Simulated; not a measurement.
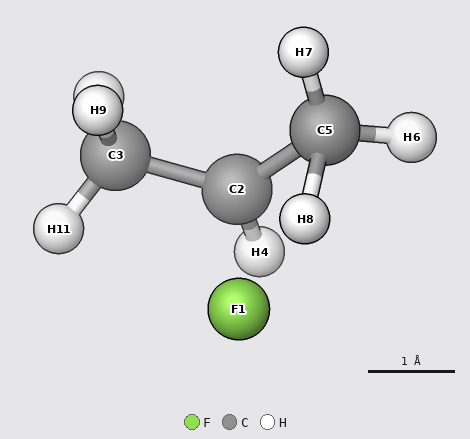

*The input geometry (ball-and-stick view, seen at a tilt; atoms are numbered from 1 in the order of the input).*

# Single-point calculation of C₃H₇F

C₃H₇F, computed with RKS PBE0-D4/def2-TZVPP.

The geometry is a transition state. The reaction was set up to form F1–H8 and to break F1–C2 and C5–H8 (atoms counted from 1 in the order of the input); sticks are drawn by distance alone. The geometry comes from this level: PBE0-D4/def2-TZVP.

Input:
```yaml
crystal:
  periodic: [false, false, false]
  atoms:
    - {symbol: F, position_ang: [1.282583, -1.374153, 0.200908]}
    - {symbol: C, position_ang: [0.344846, 0.306904, -0.158199]}
    - {symbol: C, position_ang: [-0.678971, -0.185700, -1.101316]}
    - {symbol: H, position_ang: [1.247050, 0.726417, -0.589602]}
    - {symbol: C, position_ang: [0.102004, 0.493436, 1.209415]}
    - {symbol: H, position_ang: [0.726344, 1.187764, 1.758971]}
    - {symbol: H, position_ang: [-0.906772, 0.338421, 1.576680]}
    - {symbol: H, position_ang: [0.731912, -0.640205, 1.132247]}
    - {symbol: H, position_ang: [-1.417524, -0.805361, -0.592824]}
    - {symbol: H, position_ang: [-1.195017, 0.692551, -1.509950]}
    - {symbol: H, position_ang: [-0.236454, -0.740074, -1.926230]}
basis:
  gaussian: {orbitals: def2-TZVPP}
hamiltonian: {xc: pbe0, dispersion: d4}
output: {orbitals: {seedname: orbitals}}
```

Hardware: 4 threads of Intel Xeon @ 2.50GHz, 31 GiB of memory available, shared host.

Run as:
```bash
dft run in.yaml --threads 4 --pin off --events-out ev --progress --plain --max-ram 9574MiB
```

Log:
```
Functional definition: PBE0
  name "PBE0"
  cite "Adamo & Barone, J. Chem. Phys. 110, 6158 (1999) doi:10.1063/1.478522"
  cite "Perdew, Burke & Ernzerhof, Phys. Rev. Lett. 77, 3865 (1996) doi:10.1103/PhysRevLett.77.3865"
  parent pbe
  parameter a = 0.25
  parameter kappa = 0.804
  parameter beta = 0.06672455060314922
  exchange = (1 - a)*pbe_x(kappa = kappa, mu = beta*pi^2/3) + a*exact_x
  correlation = pbe_c(beta = beta)
1109 factors; their error is unknown
mean field evaluation 1: about -5928.3836 eV, gradient 5.9e1 eV
mean field evaluation 2: about -5926.7194 eV, gradient 6.7e1 eV
mean field evaluation 4: about -5935.6751 eV, gradient 4.1e0 eV
mean field evaluation 8: about -5935.7036 eV, gradient 5.7e-2 eV
mean field evaluation 16: about -5935.7012 eV, gradient 1.1e-4 eV
mean field -5935.70117001 eV, -218.1329946353 hartree, gradient 1.3e-5 eV, S^2 0.000000; 0 other end points of the search recorded, 0 dependent functions left out
reference -5935.70119663 eV, -218.1329956133 hartree; 17, 17 occupied and 205, 205 virtual orbitals, 1109 factors
Total energy: -5935.82899645 eV, -218.1376921702 hartree
```

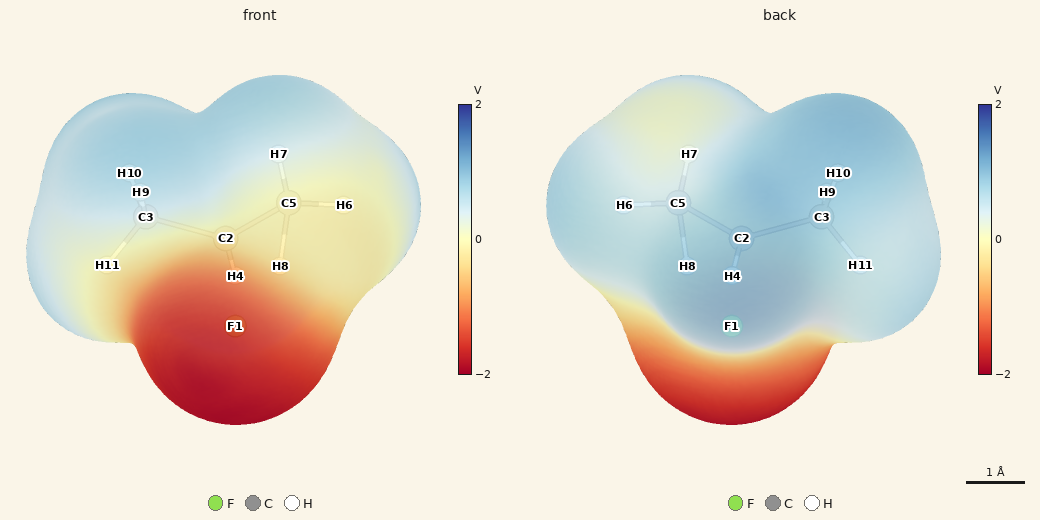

*The electrostatic potential painted on the density surface at 0.001 e/bohr³, seen at a tilt and from behind; the colour scale runs from red (negative) to blue (positive).*

A positive charge is drawn to the negative regions and a negative charge to the positive ones.

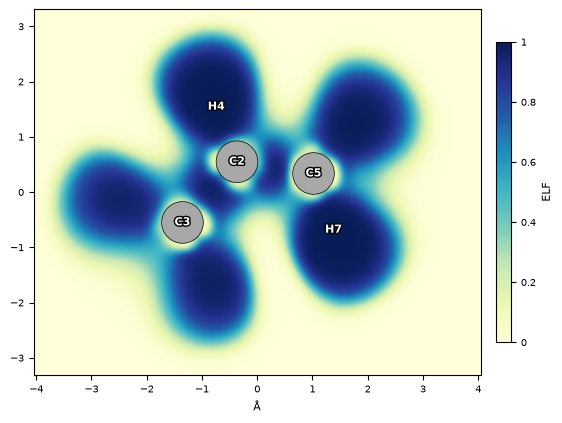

*ELF on the plane of atoms C3, C2 and C5. Grey discs, where drawn, cover atomic cores.*

The section cuts through C and H sites. C–H (1.08 Å): the ELF climbs to about 1 towards the hydrogen, as it does in any bond to H (a covalent bond by its length). C–C (1.48 Å): the ELF peaks at about 0.95 between the atoms (a shared electron pair).

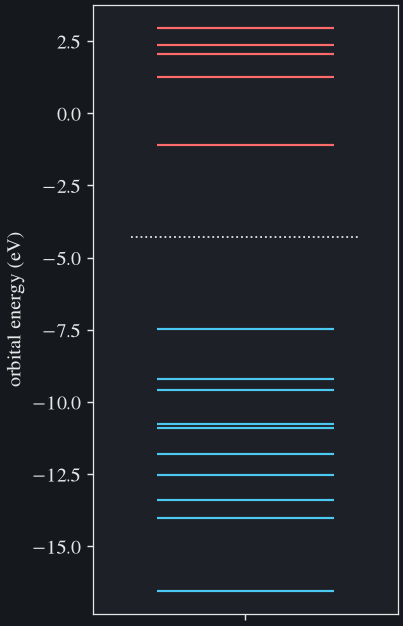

*Orbital energies near the frontier; the dotted line parts filled from empty levels, and levels within 0.02 eV of each other stand side by side.*

Highest filled −7.49 eV, lowest empty −1.10 eV, 6.39 eV apart.

Summary:

| quantity | value |
| --- | --- |
| outcome | converged |
| total energy | −5935.8290 eV |
| mean-field energy | −5935.7012 eV |
| dispersion energy | −0.1278 eV |
| SCF solution under orbital rotations | stable |
| HOMO | −7.49 eV |
| LUMO | −1.10 eV |
| wall time | 1.8 s (CPU time 6.3 s) |
| peak memory | 0.41 GiB |
